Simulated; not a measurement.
**Single-point calculation, with input and output: IrRu**

- system: IrRu (P-6m2, 2 atoms in the cell)
- method: DFT r2SCAN, spin-orbit coupling, plane waves, PAW

The structure derives from a Materials Project entry. It belongs to a series of runs on one base structure; here: spin-orbit coupling: topological invariants. Figures and captions count atoms from 1; the log counts them from 0 in places.

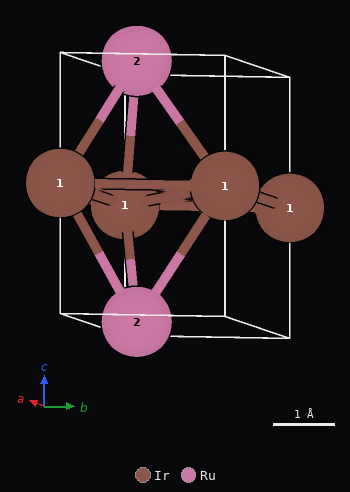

Fig. 1: The structure as given in the input (ball-and-stick view of the cell of the calculation, seen at an oblique angle; atoms are numbered from 1 in the order of the input). An atom can appear more than once, as a periodic image. Near neighbours in the periodic cell (some may lie outside the picture): Ir has 6 Ir at 2.72 Å and 6 Ru at 2.68 Å; Ru has 6 Ir at 2.68 Å and 6 Ru at 2.72 Å.

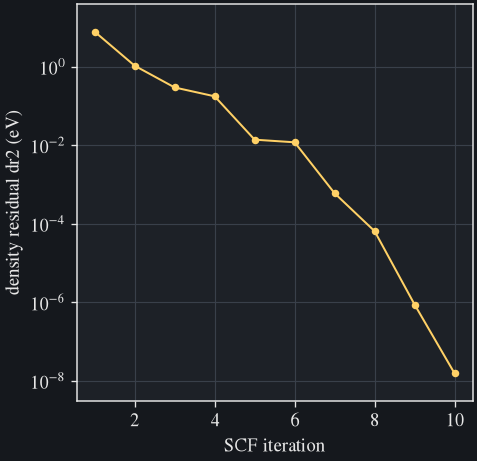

Fig. 2: Convergence of the self-consistent field: density residual dr2 against the SCF iteration. The residual falls at every step.

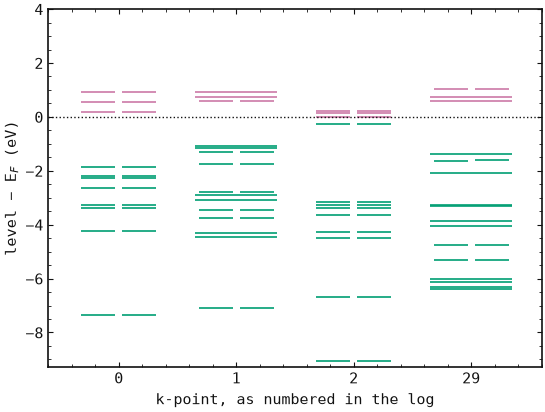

Fig. 3: Kohn–Sham levels near the Fermi level (dotted) at the few k-points that the log prints; levels within 0.02 eV of each other stand side by side. The system is metallic on the full mesh.

The input and output of the run follow.

## Input file
```yaml
crystal:
  lattice:
    - [2.7249095873, 0.0, 0.0]
    - [-1.3624547937, 2.3598409256, 0.0]
    - [0.0, 0.0, 4.3306952659]
  atoms:
    - { symbol: Ir, position: [0.0, 0.0, 0.5] }
    - { symbol: Ru, position: [0.6666666667, 0.3333333333, 0.0] }
basis:
  ecutwfc: 500
  ecutrho_ratio: 4
kpoints:
  mp_grid: { grid: [8, 8, 4] }
hamiltonian:
  xc: r2scan
scf:
  occupations: { method: gaussian, width: 0.05 }
output:
  forces: true
  stress: true
  eigenvalues: true
  populations: true
  topological_invariants: true
magnetization:
  noncollinear: true
  spin_orbit: true
```

Run as:
```bash
dft run input.yaml --threads 4 --pin off --max-ram 9216MiB --backend cpu --events-out ev --progress --plain --runs-dir out
```

## What the program printed
```
band count auto-derived: 50 (N_el = 33.0; filled up to band 33; 42 without output.topological_invariants, output.pair_interaction, output.eigenstates.de_dk, output.active_space.bands or, under a hybrid functional, output.transmission)
Engine: dft, aarch64-unknown-linux-gnu
Pseudopotentials: kind: paw_fr
Pseudopotential: Ir, paw_fr, valence charge 17, recommended cutoff 500 eV (meta_gga), Ir.paw#standard-fr
Pseudopotential: Ru, paw_fr, valence charge 16, recommended cutoff 500 eV (meta_gga), Ru.paw#standard-fr
Functional definition: r2SCAN
  parameter k0 = 0.174
  parameter k1 = 0.065
  parameter a1 = 4.9479
  exchange = r2scan_x(k0 = k0, k1 = k1, a1 = a1)
  correlation = r2scan_c
non-collinear run that drives no moment, with spin-orbit: no starting moment large enough to seed its density (crystal.atoms[].spin), no starting occupations that ask for one, no magnetisation constraint and no magnetic field, so the semilocal B_xc is pinned to zero
Crystal: 2 atoms, lattice volume = 27.848 Å³
Basis set: ecut = 500 eV, 687 PW (Γ), exchange–correlation on 80×80×128 points (64 copies of the dense FFT grid, shifted against one another)
Bands: 50, of which v1, the nominal top of the filled ones, is band 33 counted from 1 (32 counted from 0)
Symmetry: 12 space group operations + 12 with time reversal
Magnetic group: BNS 187.210 (UNI 1440), of the structure as read, at distance tolerance 3.0e-5 Å
k-points: 30 of 256 (time reversal used)
Projection manifold: j_resolved (fully-relativistic pseudo-atomic orbitals)
Non-local potential: Ir, projectors of the file, l = 0: 3, l = 1: 4, l = 2: 4, l = 3: 2
Non-local potential: Ru, projectors of the file, l = 0: 3, l = 1: 4, l = 2: 4, l = 3: 2
PAW form: soft (Blöchl's): semilocal exchange-correlation on the pseudo side does not see the compensation charge
PAW frozen core: Ir, regenerated for the run's functional (the file was generated under x = pbe(κ = 0.804, μ = 0.2195149727645171), c = pbe(β = 0.06672455060314922))
PAW frozen core: Ru, regenerated for the run's functional (the file was generated under x = pbe(κ = 0.804, μ = 0.2195149727645171), c = pbe(β = 0.06672455060314922))
PAW one-centre angular grid: Ir, 590 points (default); XC on 160 Gauss nodes
PAW one-centre angular grid: Ru, 590 points (default); XC on 224 Gauss nodes
Initial density: superposition of atomic densities (chi_scale 0.1, normalization cell)
Initial wavefunctions: pseudopotential atomic-orbital guess
Functional: x = r2scan, c = r2scan; τ floored in thin density (d = 2e-4 eV/Å³)
SCF iter   1: F=—  HF=-17809.240326 eV  |F-HF|=—  |Δ(HF+E_count)|=         —  Δρ=1.30e-1  dr2=7.88e0  dr2_τ=1.08e-1  dr2_m=0.00e0 (ungated)  ethr=3.10e-3  |M|=0.00e0 ∫|m|=0.00e0 μB  |m|>n=0.0e0 m-floor=0.0e0 τ_xc=0.0e0  β_m=0.30  ⟨swp⟩=6.4  Hψ=6721  notcnv=0  defer=87
preconditioner: auto → none  [metal: Δε(μ)=0.037 eV  Ē_g=13.547 eV  σ=0.050 eV  W_gap=0.40  n_scr=8 (ndim 8)  ℏωp=29.0 eV  f_vac=0.000  D(μ)=1.73/eV (n_scr^D=22)  sad-step TF]
SCF iter   2: F=—  HF=-17808.282822 eV  |F-HF|=—  |Δ(HF+E_count)|=   9.58e-1  Δρ=5.66e-2  dr2=1.07e0  dr2_τ=3.78e-2  dr2_m=0.00e0 (ungated)  ethr=3.10e-3  |M|=0.00e0 ∫|m|=0.00e0 μB  |m|>n=0.0e0 m-floor=0.0e0 τ_xc=0.0e0  β_m=0.38  ⟨swp⟩=2.7  Hψ=2452  notcnv=0  defer=316
SCF iter   3: F=—  HF=-17808.191494 eV  |F-HF|=—  |Δ(HF+E_count)|=   9.13e-2  Δρ=2.43e-2  dr2=2.99e-1  dr2_τ=1.15e-2  dr2_m=0.00e0 (ungated)  ethr=3.10e-3  |M|=0.00e0 ∫|m|=0.00e0 μB  |m|>n=0.0e0 m-floor=0.0e0 τ_xc=0.0e0  β_m=0.38  ⟨swp⟩=2.4  Hψ=1953  notcnv=0  defer=316
SCF iter   4: F=—  HF=-17808.199175 eV  |F-HF|=—  |Δ(HF+E_count)|=   7.68e-3  Δρ=2.01e-2  dr2=1.78e-1  dr2_τ=3.29e-3  dr2_m=0.00e0 (ungated)  ethr=9.06e-4  |M|=0.00e0 ∫|m|=0.00e0 μB  |m|>n=0.0e0 m-floor=0.0e0 τ_xc=0.0e0  β_m=0.40  ⟨swp⟩=2.2  Hψ=1591  notcnv=0  defer=312
SCF iter   5: F=—  HF=-17808.197758 eV  |F-HF|=—  |Δ(HF+E_count)|=   1.42e-3  Δρ=5.90e-3  dr2=1.40e-2  dr2_τ=8.38e-4  dr2_m=0.00e0 (ungated)  ethr=5.39e-4  |M|=0.00e0 ∫|m|=0.00e0 μB  |m|>n=0.0e0 m-floor=0.0e0 τ_xc=0.0e0  β_m=0.38  ⟨swp⟩=1.8  Hψ=1773  notcnv=0  defer=312
SCF iter   6: F=—  HF=-17808.199683 eV  |F-HF|=—  |Δ(HF+E_count)|=   1.93e-3  Δρ=4.42e-3  dr2=1.20e-2  dr2_τ=6.70e-5  dr2_m=0.00e0 (ungated)  ethr=4.26e-5  |M|=0.00e0 ∫|m|=0.00e0 μB  |m|>n=0.0e0 m-floor=0.0e0 τ_xc=0.0e0  β_m=0.49  ⟨swp⟩=1.0  Hψ=1220  notcnv=0  defer=316
SCF iter   7: F=—  HF=-17808.199523 eV  |F-HF|=—  |Δ(HF+E_count)|=   1.60e-4  Δρ=1.00e-3  dr2=6.04e-4  dr2_τ=1.53e-6  dr2_m=0.00e0 (ungated)  ethr=3.64e-5  |M|=0.00e0 ∫|m|=0.00e0 μB  |m|>n=0.0e0 m-floor=0.0e0 τ_xc=0.0e0  β_m=0.53  ⟨swp⟩=1.0  Hψ=1184  notcnv=0  defer=316
SCF iter   8: F=—  HF=-17808.199557 eV  |F-HF|=—  |Δ(HF+E_count)|=   3.42e-5  Δρ=3.04e-4  dr2=6.55e-5  dr2_τ=4.75e-7  dr2_m=0.00e0 (ungated)  ethr=1.83e-6  |M|=0.00e0 ∫|m|=0.00e0 μB  |m|>n=0.0e0 m-floor=0.0e0 τ_xc=0.0e0  β_m=0.76  ⟨swp⟩=1.0  Hψ=1185  notcnv=0  defer=316
SCF iter   9: F=—  HF=-17808.199555 eV  |F-HF|=—  |Δ(HF+E_count)|=   2.09e-6  Δρ=5.26e-5  dr2=8.84e-7  dr2_τ=1.29e-8  dr2_m=0.00e0 (ungated)  ethr=1.99e-7  |M|=0.00e0 ∫|m|=0.00e0 μB  |m|>n=0.0e0 m-floor=0.0e0 τ_xc=0.0e0  β_m=0.72  ⟨swp⟩=1.2  Hψ=1231  notcnv=0  defer=316
SCF iter  10: F=-17808.199555 eV  HF=-17808.199555 eV  |F-HF|=4.41e-9  |Δ(HF+E_count)|=   7.32e-8  Δρ=8.56e-6  dr2=1.56e-8  dr2_τ=1.21e-9  dr2_m=0.00e0 (ungated)  ethr=3.03e-10  |M|=0.00e0 ∫|m|=0.00e0 μB  |m|>n=0.0e0 m-floor=0.0e0 τ_xc=0.0e0  ⟨swp⟩=9.0  Hψ=7875  notcnv=0
Converged-ψ floor refinement (derivative, response, wavefunction or occupation consumer): ⟨swp⟩=6.1  Hψ=10141  notcnv=0
SCF 1 converged in 10 iterations: F = -17808.199555 eV  dr2 = 1.56e-8
  greatest PAW one-centre occupation: 1.000 electrons in one spin orbital (limit 2), on the Ir atom at site 0 (counted from 0), in its partial waves of l = 0
NSCF: frozen V_eff on 40 k-points
SCF converged after 10 iterations
Magnetization: |M| = 0.0000 μB,  M = (+0.0000, +0.0000, +0.0000) μB
Absolute magnetization: 0.0000 μB (∫|m|)
  site 0: m = (+0.0000, +0.0000, +0.0000) μB, |m| = 0.0000 μB  (R = 1.10 Å)
  site 1: m = (+0.0000, +0.0000, +0.0000) μB, |m| = 0.0000 μB  (R = 1.10 Å)
Free energy (F): -17808.199555 eV
Harris-Foulkes:  -17808.199555 eV  (|F-HF|=4.41e-9)
Internal energy: -17808.195136 eV  (E = F + TS)
E sigma→0 (E₀):  -17808.197346 eV
Entropy (-TS):   -0.004419 eV (-2.209 meV/atom)
Fermi energy:    24.530615 eV
--- Per-component energies (eV) ---
  E_band       = -178.814388
  E_kinetic    = 1136.197495
  E_local      = -2331.555292  (includes V_loc(G=0)·N_el)
  E_nonlocal   = 408.373238
  E_hartree    = 816.893633
  E_xc         = -439.417531
  E_vxc        = -600.161547  (∫ρ·V_xc dr)
  E_paw        = -12690.446675  (= ΣΔE_a)
  E_vpaw       = -464.922414  (= ΣTr[D̂ρ^β])
  E_aug_tail   = 0.000079  (compensation charges beyond the density's cutoff)
  E_vtau       = 39.465964  (kinetic-family band-sum trace: ∫τ·v_τ [+ j·A + Jᵃ·Aᵃ] dr)
  E_ewald      = -4707.595557
  E_core_change = -0.644526  (= ΣΔE_core)
  E_smearing   = -0.004419  (= −TS)
  E_closure    = -0.000000  (closes the sum)
  Σ components = -17808.199555   (vs F -17808.199555, Δ=0.00e0)
--- Forces (eV/Å), atoms counted from 1 ---
  atom   1  Ir     0.00000000    -0.00000000     0.00000000
  atom   2  Ru    -0.00000000     0.00000000     0.00000000
  max |Σ_I F_I| component: 2.78e-17 eV/Å
--- Stress (GPa, compression-positive) ---
       -1.621167       0.000000       0.000000
        0.000000      -1.621167       0.000000
        0.000000       0.000000      -0.680419
  P = ⅓ Tr σ = -1.3076 GPa (-13.076 kbar)
--- Band table (eV; the first three rows and the last of 30) ---
  k-point 0: bands = ["-70.2694", "-70.2694", "-50.8562", "-50.8562", "-36.3201", "-36.3201", "-23.0697", "-23.0697", "-22.6832", "-22.6832", "-22.0849", "-22.0849", "-18.8715", "-18.8715", "-18.5771", "-18.5771", "14.1159", "14.1159", "17.1749", "17.1749", "20.2781", "20.2781", "21.1554", "21.1554", "21.2528", "21.2528", "21.9016", "21.9016", "22.2740", "22.2740", "22.3410", "22.3410", "22.6681", "22.6681", "24.7103", "24.7103", "25.0760", "25.0760", "25.4536", "25.4536", "33.8060", "33.8060", "39.2968", "39.2968", "41.7471", "41.7471", "42.6068", "42.6068", "46.4358", "46.4358"]
  k-point 1: bands = ["-70.2694", "-70.2694", "-50.8567", "-50.8567", "-36.3188", "-36.3188", "-23.0231", "-23.0231", "-22.6824", "-22.6824", "-22.1184", "-22.1184", "-18.8997", "-18.8997", "-18.5783", "-18.5783", "14.7021", "14.7021", "17.4401", "17.4401", "20.0639", "20.2066", "20.7697", "20.7697", "21.0682", "21.0682", "21.4357", "21.6329", "21.7541", "21.7541", "22.7711", "22.7711", "23.2230", "23.2230", "23.3721", "23.4685", "25.1085", "25.1085", "25.2770", "25.4481", "36.6238", "36.6238", "38.5288", "38.5288", "41.0161", "41.0161", "43.7248", "43.7248", "44.6771", "44.6771"]
  k-point 2: bands = ["-70.2694", "-70.2694", "-50.8573", "-50.8573", "-36.3175", "-36.3175", "-22.9722", "-22.9722", "-22.6817", "-22.6817", "-22.1564", "-22.1564", "-18.9279", "-18.9279", "-18.5795", "-18.5795", "15.4732", "15.4732", "17.8642", "17.8642", "20.0333", "20.0333", "20.2462", "20.2462", "20.8989", "20.8989", "21.1392", "21.1392", "21.2557", "21.2557", "21.3747", "21.3747", "24.2543", "24.2543", "24.5438", "24.5438", "24.6909", "24.6909", "24.7594", "24.7594", "38.7017", "38.7017", "38.9636", "38.9636", "41.8081", "41.8081", "42.3213", "42.3213", "44.9766", "44.9766"]
  k-point 29: bands = ["-70.2162", "-70.2162", "-50.7392", "-50.7392", "-36.4622", "-36.4601", "-23.2975", "-23.2734", "-23.1376", "-23.0664", "-22.3584", "-22.2727", "-19.1499", "-19.1293", "-18.9989", "-18.9803", "18.1263", "18.2168", "18.4154", "18.5166", "19.2153", "19.2250", "19.7928", "19.7948", "20.4762", "20.6813", "21.2179", "21.2430", "22.4543", "22.9091", "22.9267", "23.1645", "25.1193", "25.2656", "25.5531", "25.5542", "30.9322", "31.0485", "31.5738", "31.5980", "32.9745", "33.0127", "35.5051", "35.6252", "36.0865", "36.3176", "37.2644", "37.3851", "43.5455", "43.6301"]
--- Löwdin populations: 2 sites ---
  site symbol       q [e]
     0     Ir     16.6876
     1     Ru     16.0117
  spilling = 0.009112 (of n_electrons = 33.000000)
--- Topological invariants of the lowest 33 bands, as many as the electrons (of this functional, at the state reached) ---
  no Z2 indices: the filled and the empty bands touch
  bands 33 and 34 are not found separated in these cells of the mesh, within one of each symmetry-equivalent set of those that the search began with, neighbours on one line: 40
    smallest gap kept 0 eV, known to 5.6e-4 eV, at k = (0.3750, 0.6250, 0.0000) in reciprocal vectors, cells: 40
  smallest direct gap kept (no minimum is searched for): 0 eV, known to 5.6e-4 eV, at k = (0.0000, 0.3750, 0.0000) in reciprocal vectors
  plane       ν
  k1 = 0      –   in a cell that reaches it, or an image of one, bands 33 and 34 touch: smallest gap kept 0 eV, known to 5.6e-4 eV, at k = (0.0000, 0.3750, 0.0000) in reciprocal vectors
  k1 = 1/2    –   in a cell that reaches it, or an image of one, bands 33 and 34 touch: smallest gap kept 0 eV, known to 5.6e-4 eV, at k = (0.0000, 0.6250, 0.0000) in reciprocal vectors
  k2 = 0      –   in a cell that reaches it, or an image of one, bands 33 and 34 touch: smallest gap kept 0 eV, known to 5.6e-4 eV, at k = (0.0000, 0.3750, 0.0000) in reciprocal vectors
  k2 = 1/2    –   in a cell that reaches it, or an image of one, bands 33 and 34 touch: smallest gap kept 0 eV, known to 5.6e-4 eV, at k = (0.0000, 0.6250, 0.0000) in reciprocal vectors
  k3 = 0      –   in a cell that reaches it, or an image of one, bands 33 and 34 touch: smallest gap kept 0 eV, known to 5.6e-4 eV, at k = (0.0000, 0.3750, 0.0000) in reciprocal vectors
  k3 = 1/2    –   in a cell that reaches it, or an image of one, bands 33 and 34 touch: smallest gap kept 0 eV, known to 5.6e-4 eV, at k = (0.0000, 0.0000, 0.5000) in reciprocal vectors
```

## File populations.tsv
```
# site	symbol	l	j	q
# orbitals = lowdin
# n_electrons = 33.000000
# spilling = 0.009112
0	Ir	0_5S	0.5	1.984701
0	Ir	0_6S	0.5	0.917130
0	Ir	1_5P	0.5	1.999112
0	Ir	1_5P	1.5	3.996476
0	Ir	2_5D	1.5	3.350695
0	Ir	2_5D	2.5	4.439443
1	Ru	0_4S	0.5	1.966620
1	Ru	0_5S	0.5	0.833089
1	Ru	1_4P	0.5	1.998843
1	Ru	1_4P	1.5	3.996581
1	Ru	2_4D	1.5	2.921849
1	Ru	2_4D	2.5	4.294764
```

## Results in brief

```csv
quantity,value
outcome,converged
space group (tolerance 0.01 Å),P-6m2 (187)
electrons treated,33
free energy,−17808.1996 eV
Fermi energy,24.531 eV
gap on the k-point mesh,none (metallic)
net moment of the cell,0.00 μB
integrated absolute moment,0.00 μB
pressure,−1.31 GPa
largest force (length of the vector),under 0.001 eV/Å
hardware,"4 threads of Arm Neoverse V1, 24 GiB of memory available, shared host"
wall time,5.3 min (CPU time 21 min)
peak memory,0.89 GiB
```
